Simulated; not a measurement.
# AgCl (Fm-3m): Pb_Ag, q = 0, part 2 of 2

How does the lattice of AgCl (Fm-3m) respond to Pb_Ag at charge 0, and which states lie at the filling edge? The model is a cell of 54 host atoms with 1 Ag taken out and 1 Pb put in.

Plane-wave PAW DFT, r2SCAN; relaxation and single points of a defect supercell.

So far: The structure; Relaxing the atoms, r2SCAN.

## Step 3: Single point on the relaxed structure

Level of this step: plane-wave PAW DFT, r2SCAN; single point of a neutral defect supercell on the structure relaxed with r2SCAN; PAW set soft_1.

The relaxed structure is kept and the sampling changed to a 2×2×2 shifted mesh. This run also reports how far each state near the gap is spread, and the spin density at the nuclei.

The sampling is now a 2×2×2 shifted mesh.

Input file q0_M1.point/input.yaml:

```yaml
crystal:
  checkpoint: "../q0_M1.relax.run"
  host: checkpoint
basis:
  ecutwfc: 500
  xc_grid: 2
hamiltonian:
  xc: r2scan
  pseudopotentials: { kind: paw, paw: { folder: soft_1 } }
kpoints:
  mp_grid: { grid: [2, 2, 2], shift: [0.5, 0.5, 0.5] }
magnetization:
  spin_polarized: true
  initial_magnetization: 1
  spin_locking: { lock_magnetization: hard }
scf:
  occupations: { method: fermi_dirac, width: 0.01 }
  max_iter: 80
output:
  forces: true
  eigenvalues: true
  charged_corrections:
    epsilon: 5.33
    static_epsilon: 16.41
    defect_position: [0.666667, 0.666667, 0.333333]
  eigenstates: { localisation: true }
  populations: true
  efg: {}
  band_densities: [{ bands: [v1, v1] }, { bands: [c1, c1] }]
  write_density: true
  write_potential: true
  volumetric_format: npy
checkpoint:
  read: "../q0_M1.relax.run"
  write: "../q0_M1.point.run"
  compress: false
  write_wavefunctions: false
  write_every: 100000
```

Command:

```console
> dft run input.yaml --threads 8 --pin off --max-ram 15073MiB --backend cpu --events-out ev --progress --plain --runs-dir out
```

Numbers of over 12 decimals in the logs are rounded to 6 here.

The log of the run:

```text
[...]
crystal.checkpoint: the structure is that of <dir>, a `relax` run, at its step 4: its result, under r2scan at a charge of 0 e; 54 atoms read, 0 with a starting moment; crystal.structure_sha256 for this input is
Ag, Pb: output.efg is read without spin–orbit coupling, which moves field gradients at and beside such atoms by some per cent and up to a factor of two; PAW files take it under magnetization.noncollinear and magnetization.spin_orbit
[...]
Crystal: 54 atoms, lattice volume = 1151.026 Å³
Basis set: ecut = 500 eV, 29123 PW (Γ), exchange–correlation on 180×180×180 points (8 copies of the dense FFT grid, shifted against one another)
Bands: 419, of which v1, the nominal top of the filled ones, is band 349 counted from 1 (348 counted from 0)
Symmetry: 1 space group operations
[...]
k-points: 4 of 8 (time reversal used)
[...]
Stability of the state it starts from, as read at its close in the collinear treatment: not read, because the mixer in use, unlike msr1, does not test its closes by its own steps (another_mixer); its run was given moments
Starting moments: Σ|m| = 1 μB on 54 of 54 sites; this step starts from the density that it was given
[...]
SCF iter  10: F=-238915.973858 eV  HF=-238915.973858 eV  |F-HF|=2.19e-8  |Δ(HF+E_count)|=   3.97e-8  Δρ=7.79e-7 (↑7.79e-7 ↓7.59e-7)  dr2=1.72e-8  dr2_τ=2.15e-10  dr2_m=6.26e-10  M=1.000 μB ∫|m|=1.046 μB  ethr=1.27e-11  ⟨swp⟩=8.1  Hψ=19145  notcnv=0
SCF 1 converged in 10 iterations: F = -238915.973858 eV  dr2 = 1.72e-8
[...]
this state was not tested for a lower state beside it, because the mixer in use, unlike msr1, does not test its closes by its own steps (another_mixer; see scf.mixing.algorithm and scf.lower_state_search)
SCF converged after 10 iterations
Magnetization: 1.0000 μB (349.0000 up, 348.0000 down)
Absolute magnetization: 1.0641 μB (∫|ρ↑−ρ↓|, with the PAW one-centre terms)
[...]
Per-site moments (μB) at R_I (Å): [(0.00672667, 1.122195), (0.00864817, 1.126385), (0.00946464, 1.146633), [... 51 left out ...]
Free energy (F): -238915.973858 eV
[...]
Internal energy: -238915.973858 eV  (E = F + TS)
E sigma→0 (E₀):  -238915.973858 eV
Fermi energy:    10.083652 (↑ 10.614305, ↓ 8.776181) eV
[...]
--- Forces (eV/Å), atoms counted from 1 ---
  atom   1  Ag     0.00396202     0.00564474     0.00214222
  atom   2  Cl     0.01008524     0.01035939     0.00185617
  [... 25 atoms left out ...]
  atom  28  Cl    -0.02284250    -0.02757244    -0.05195755
  [... 3 atoms left out ...]
  atom  32  Cl    -0.02782252    -0.04974071    -0.02815684
  atom  33  Ag    -0.00470231     0.00407049     0.00330816
  atom  34  Cl     0.05037830     0.02906064     0.02215175
  [... 9 atoms left out ...]
  atom  44  Cl    -0.05038522    -0.02685483    -0.02254959
  [... 1 atom left out ...]
  atom  46  Cl     0.02869500     0.05037554     0.02671095
  [... 2 atoms left out ...]
  atom  49  Ag     0.00417341     0.00216863    -0.00248646
  atom  50  Cl     0.02239714     0.02731695     0.05068453
  atom  51  Pb     0.00098191     0.00063157    -0.00022644
  [... 1 atom left out ...]
  atom  53  Ag    -0.00391088    -0.00311075     0.00213225
  [... 1 atom left out ...]
  max |Σ_I F_I| component: 8.50e-4 eV/Å
--- PAW observables at the nuclei: V_zz in 10²¹ V/m², potentials from the cell's mean, atoms counted from 1 ---
  [... 54 lines on atoms farther from the defect left out ...]
  atom  28  Cl V_zz =    +1.980768   η = 0.0086   by run symmetry: allowed
            electrostatic potential = -1777.333234 V   contact ρ = 24243.336114 e/Å³   contact ρ_s (e/Å³): all electrons +0.648671, valence +0.643465
  [... 6 lines on atoms farther from the defect left out ...]
  atom  32  Cl V_zz =    +1.979551   η = 0.0503   by run symmetry: allowed
[...]
atom  33  Ag V_zz =    +1.216224   η = 0.8075   by run symmetry: allowed
[...]
atom  34  Cl V_zz =    +1.992624   η = 0.0389   by run symmetry: allowed
[...]
atom  44  Cl V_zz =    +1.975294   η = 0.0388   by run symmetry: allowed
[...]
atom  46  Cl V_zz =    +1.973601   η = 0.0520   by run symmetry: allowed
[...]
atom  49  Ag V_zz =    +1.119052   η = 0.6457   by run symmetry: allowed
[...]
atom  50  Cl V_zz =    +1.976912   η = 0.0288   by run symmetry: allowed
[...]
atom  51  Pb V_zz =    +3.330449   η = 0.0322   by run symmetry: allowed
[...]
atom  53  Ag V_zz =    +1.177777   η = 0.8000   by run symmetry: allowed
[...]
--- Band table (eV; the first three rows and the last of 8) ---
[...]
[... further k-points left out ...]
--- Löwdin populations: 54 sites ---
  site symbol       q [e]    m [muB]
     0     Ag     18.4137     0.0231
     1     Cl      7.5259     0.0096
  [... 25 atoms left out ...]
    27     Cl      7.4639     0.0091
  [... 3 atoms left out ...]
    31     Cl      7.4639     0.0091
    32     Ag     18.4180     0.0248
    33     Cl      7.4640     0.0091
  [... 9 atoms left out ...]
    43     Cl      7.4639     0.0091
  [... 1 atom left out ...]
    45     Cl      7.4639     0.0091
  [... 2 atoms left out ...]
    48     Ag     18.4179     0.0248
    49     Cl      7.4639     0.0091
    50     Pb     13.2738     0.0392
  [... 1 atom left out ...]
    52     Ag     18.4180     0.0248
  [... 1 atom left out ...]
  spilling = 0.002870 (of n_electrons = 697.000000)
--- Band densities, each state counted as filled ---
  window                                       electrons  max residual (eV)  cut levels
  bands: [v1, v1]                    1.000000 + 1.000000             3.2e-4           0
  bands: [c1, c1]                    1.000000 + 1.000000             4.8e-4           0
```

The job ended after 12 min (8 threads of Arm Neoverse N1, shared host; peak memory 9.9 GiB; 84 min of CPU time).

Under r2SCAN at a 2×2×2 shifted mesh the largest force component on this structure is 0.05 eV/Å.

States next to the filling edge at the first k-point, on the run's own zero (eigenstates.tsv). The participation number counts the atoms that a state is spread over, of 54; bands count from 0.

```tsv
spin	band	energy (eV)	occupation	participation	largest share on	share
down	342	7.620	1.00	43.8	Ag11	0.03
down	343	7.711	1.00	45.5	Ag25	0.03
down	344	7.712	1.00	45.4	Ag53	0.04
down	345	7.761	1.00	44.2	Ag35	0.03
down	346	7.767	1.00	40.9	Ag31	0.03
down	347	7.768	1.00	40.8	Ag43	0.03
down	348	9.775	0.00	50.9	Ag5	0.03
down	349	11.076	0.00	16.6	Pb51	0.21
down	350	11.291	0.00	11.1	Pb51	0.27
down	351	11.294	0.00	11.5	Pb51	0.26
down	352	11.542	0.00	33.6	Pb51	0.08
up	343	7.702	1.00	45.5	Ag25	0.03
up	344	7.703	1.00	45.4	Ag53	0.04
up	345	7.752	1.00	44.2	Ag35	0.03
up	346	7.758	1.00	40.9	Ag31	0.03
up	347	7.758	1.00	40.8	Ag43	0.03
up	348	9.735	1.00	50.8	Ag5	0.03
up	349	11.050	0.00	17.3	Pb51	0.20
up	350	11.256	0.00	11.0	Pb51	0.27
up	351	11.259	0.00	11.5	Pb51	0.26
up	352	11.506	0.00	33.6	Pb51	0.08
up	353	11.512	0.00	33.2	Pb51	0.08
```

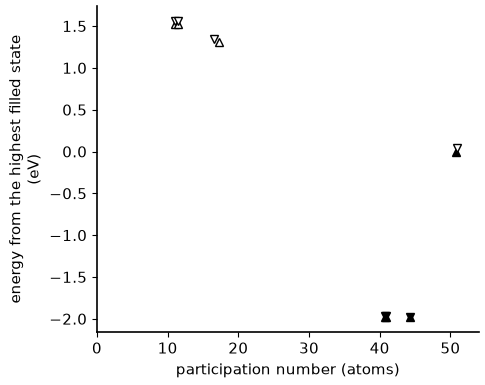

States next to the filling edge at the first k-point: energy against spread. Filled marks are occupied, open marks empty; triangles up and down are the spins.

Löwdin populations of the atoms near the centre, and their excess over far atoms of the same element, which can also hold differences between inequivalent host sites (the log counts sites from 0):

```tsv
atom	distance from the centre (Å)	electrons	excess
Pb51	0.01	13.274	-
Cl32	2.85	7.464	-0.062
Cl28	2.85	7.464	-0.062
Cl34	2.85	7.464	-0.062
Cl44	2.86	7.464	-0.062
Cl50	2.86	7.464	-0.062
Cl46	2.86	7.464	-0.062
Ag33	3.99	18.418	-0.001
```

The atoms' spheres hold 0.47 of the 1 μB, none over 0.02 μB.

Contact couplings A = (2/3) μ0 ge μB gN μN ρs / (2S h), for each element's most abundant magnetic isotope:

```tsv
atom	isotope	distance from the centre (Å)	contact spin density (e/Å³)	A (MHz)
Pb51	207Pb	0.01	1.84	258.3
Ag17	107Ag	6.78	2.58	-69.5
Ag31	107Ag	6.78	2.58	-69.5
Ag43	107Ag	6.78	2.58	-69.4
Ag27	107Ag	6.78	2.58	-69.4
Ag41	107Ag	6.79	2.57	-69.3
Ag3	107Ag	6.78	2.57	-69.3
Ag5	107Ag	6.78	2.56	-68.9
Ag25	107Ag	6.78	2.56	-68.9
Ag13	107Ag	4.02	2.40	-64.8
```

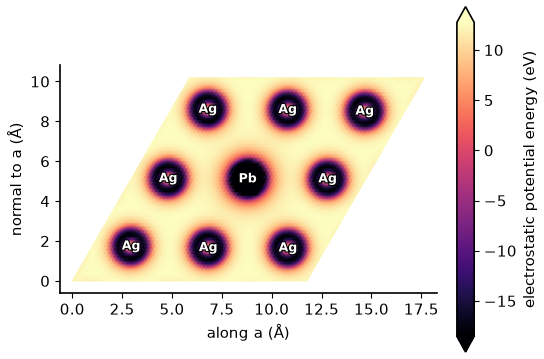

Electrostatic potential energy in the ac plane at fractional y = 0.667, through the centre, with atoms of Ag and Pb within 0.45 Å of it. With pseudopotentials it is smooth inside the atoms' cores, unlike the true potential.

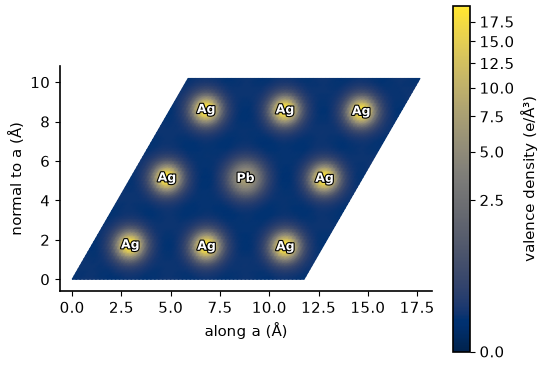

Valence density in the ac plane at fractional y = 0.667, through the centre, with atoms of Ag and Pb within 0.45 Å of it. It is the smooth field of the valence electrons, not physical close to the nuclei. The colour scale is stretched toward low values.

From the caveats of place-levels on the r2SCAN run of this state at a 2×2×2 shifted mesh, each cut to its opening words:

- charge 0 (1 μB): a band-filling correction moves a carrier to the host's band edge, which changes its energy by -0.784 eV
- charge 0 (1 μB): its alignment with the host at atomic sites is doubtful: the cell is too small to show whether the defect's potential has decayed: take a larger one
- charge 0 (1 μB): its moments are held at its close (magnetization.spin_locking), by a field of 0.309 eV a Bohr magneton, and its energy and levels are of the state that this [...]
- charge 0 (1 μB): flagged: stability check not made

## Step 4: Outcome

| Quantity | Value |
| --- | --- |
| charge | 0 |
| total moment | 1.00 μB, locked in the input |
| energy gained in the first finished relaxation of this state as set up | 0.46 eV, from the randomly displaced start |
| largest displacement from the ideal sites | 0.10 Å |
| neighbours of Pb51 | Cl 2.86, Cl 2.86, Cl 2.86, Cl 2.86, Cl 2.86, Cl 2.86 Å |
| move of Pb51 off its site | 0.00 Å |
| states at the filling edge | highest filled above lowest empty |

At charge 0 the cell relaxes by 0.46 eV from its start (a figure that depends in part on that start) in its first finished relaxation; after the last one (r2SCAN) atoms stand up to 0.10 Å from the ideal sites. place-levels (r2SCAN) holds charge 0 at 1 μB, and puts (+1/0) at 1.50 eV (with band filling) above the valence top, with a gap of 1.47 eV. The energy fell by 0.456 eV from the randomly displaced start; against the sites as typed, Ag9 ends farthest off, by 0.10 Å, once the mean shift is taken out. Under r2SCAN at a 2×2×2 shifted mesh, the highest filled level lies above the lowest empty one, over k-points or spin channels, under a smearing of 0.01 eV. Under r2SCAN at a 2×2×2 shifted mesh, the place-levels run that reads this state adds a band-filling term of -0.78 eV, which it does where it finds carriers beyond a band edge of the host. Under r2SCAN the spin or a carrier reads as spread out; as far as it is, those hyperfine couplings shrink as the cell grows and aren't those of a centre alone. Limits: r2SCAN makes the gap too small and tends to spread out bound carriers; spin–orbit coupling, which can matter with heavy atoms, is left out.

[Logs are printed without paths, hosts, clocks, repeated set-up lines and the standing remarks that a program may print on its own settings, such as how far it seeks lower states.]

[Hosts, paths, dates, database ids (printed as entryN), source tags and the programs' standing remarks are cut or masked in the printed files.]

[A defect's name tells the site on which it was built; relaxed atoms can leave that site.]

[For some hosts the program warned that the k-mesh of the response run may be too coarse for force constants and the static dielectric constant; such warnings are not shown here.]
